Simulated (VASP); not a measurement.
# Where the states of Au lie

Gold (Au) (space group Fm3̄m, No. 225); a = 4.100 Å. Computed with PBE-D3(BJ) in VASP (16 × 16 × 16 k-points). The cell was relaxed with PBE-D3(BJ). Zero is the Fermi level.

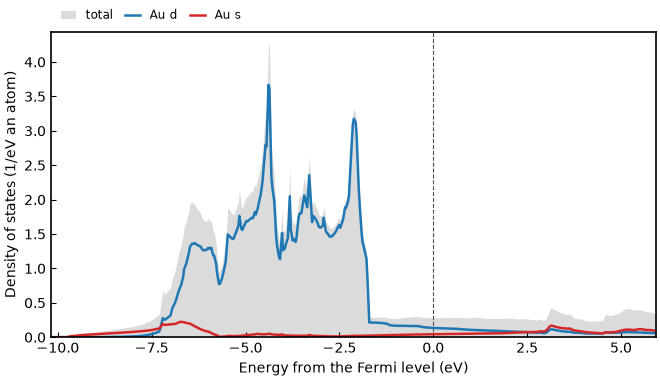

The density of states at the Fermi level is 0.28 per eV and atom. Free of electron–phonon enhancement, the electronic heat capacity that goes with it has γ = 0.67 mJ/(mol K²). The filled states reach without a break from zero down to about −9.7 eV and hold 11 electrons an atom; taken together they are mostly Au d (about 80 %). Shares are parts of the total, and like the curves by orbital they count only what lies inside spheres round the atoms. No spin–orbit coupling is included, which for Au changes the states noticeably.

The run (VASP, SCF and DOS, PBE+D3(BJ), Au, 1 atom, k-mesh 16×16×16, cutoff 400 eV) took 24 s on 2 MPI ranks of AMD EPYC 7R43 (Zen 3), shared host.
